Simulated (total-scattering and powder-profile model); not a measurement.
# The size of a K₂Ni₂Mo₃O₁₂ particle from small-angle scattering

A sphere 3 nm across, with 879 atoms, was cut from crystalline K₂Ni₂Mo₃O₁₂, and its scattering of neutrons was summed over all pairs of atoms. It lies in vacuum.

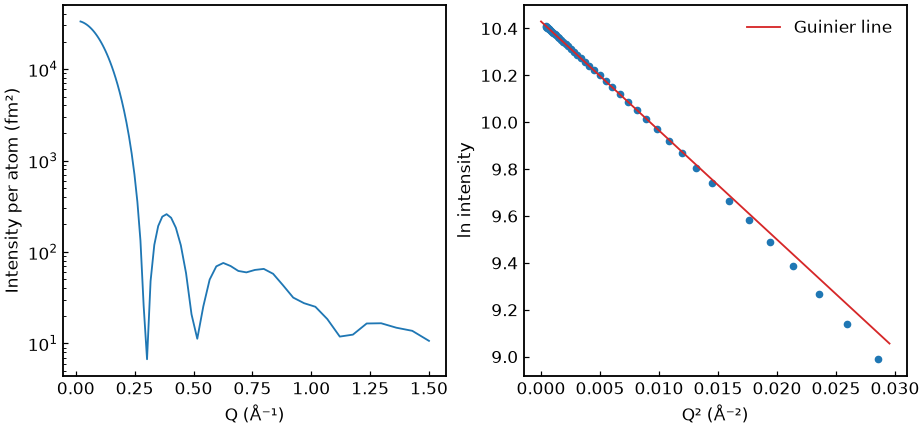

At small Q the intensity follows exp(−Q²R_g²/3). The slope of ln I against Q² is −46.5 Å², so R_g = √(3 × 46.5) = 11.8 Å; the atoms' positions give 11.6 Å. For a smooth sphere R_g = √(3/5) R, 11.6 Å for the radius of 15 Å. The first minimum, at 0.30 Å⁻¹, tells the size too: a sphere has it where QR = 4.49, so R = 14.9 Å. Whether K₂Ni₂Mo₃O₁₂ takes this structure at room conditions isn't tested here.

Values given without a source come from calculations.
